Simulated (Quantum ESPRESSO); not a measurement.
# Phonons of NaF

Villiaumite (NaF, space group Fm3̄m, No. 225); a = 4.524 Å. Frequencies computed with LDA in Quantum ESPRESSO by density-functional perturbation theory on 4 × 4 × 4 wavevectors, at the computed lattice constants.

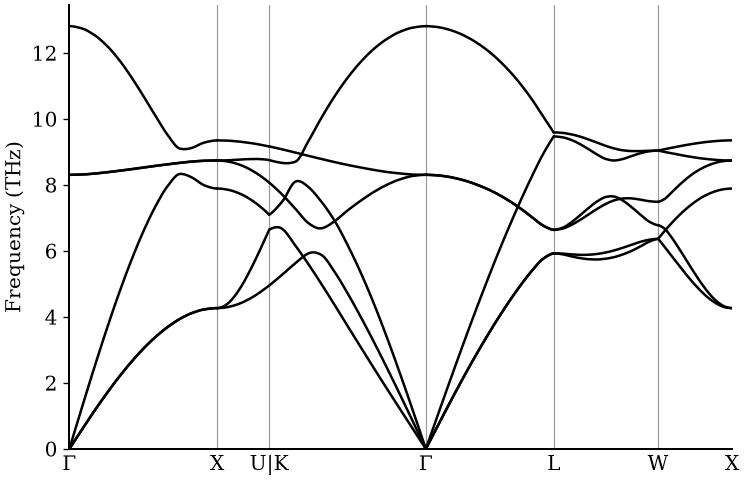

Six branches are drawn, three for each of the two atoms of the primitive cell. The top of the dispersion is 12.82 THz, reached at Γ. Along Γ–X, for example, the two lowest branches coincide: they are the transverse acoustic pair, which reaches 4.27 THz at X. The slopes of the acoustic branches next to Γ give speeds of sound towards X of 3.1 km/s for the two transverse waves and 6.7 km/s for the longitudinal one.

| point | frequencies (THz) |
| --- | --- |
| Γ | 0.00 (3×), 8.31 (2×), 12.82 |
| X | 4.27 (2×), 7.89, 8.74 (2×), 9.35 |
| U, K | 4.96, 6.65, 7.10, 8.07, 8.76, 9.17 |
| L | 5.93 (2×), 6.64 (2×), 9.47, 9.59 |
| W | 6.37 (2×), 6.78, 7.49, 9.04 (2×) |

Measured cost of this study's runs, whether or not they are used above (LDA, NaF, 2 atoms, k-mesh 8×8×8, cutoff 45 Ry), on shared hosts:

| program | run | q-mesh | hardware | wall time |
| --- | --- | --- | --- | --- |
| Quantum ESPRESSO's pw.x | SCF | – | 2 MPI ranks of AMD EPYC 9R14 (Zen 4) | 2.2 s |
| Quantum ESPRESSO's ph.x | phonons by linear response | 4×4×4 | 2 MPI ranks of AMD EPYC 9R14 (Zen 4) | 5.7 min |
| Quantum ESPRESSO's matdyn.x | phonon dispersion | 4×4×4 | 1 thread of AMD EPYC 9R14 (Zen 4) | 0.68 s |

Each time is that of one step. Some steps read the files of earlier runs, which need not all be listed here.

[This study's Quantum ESPRESSO runs used version 7.5.]
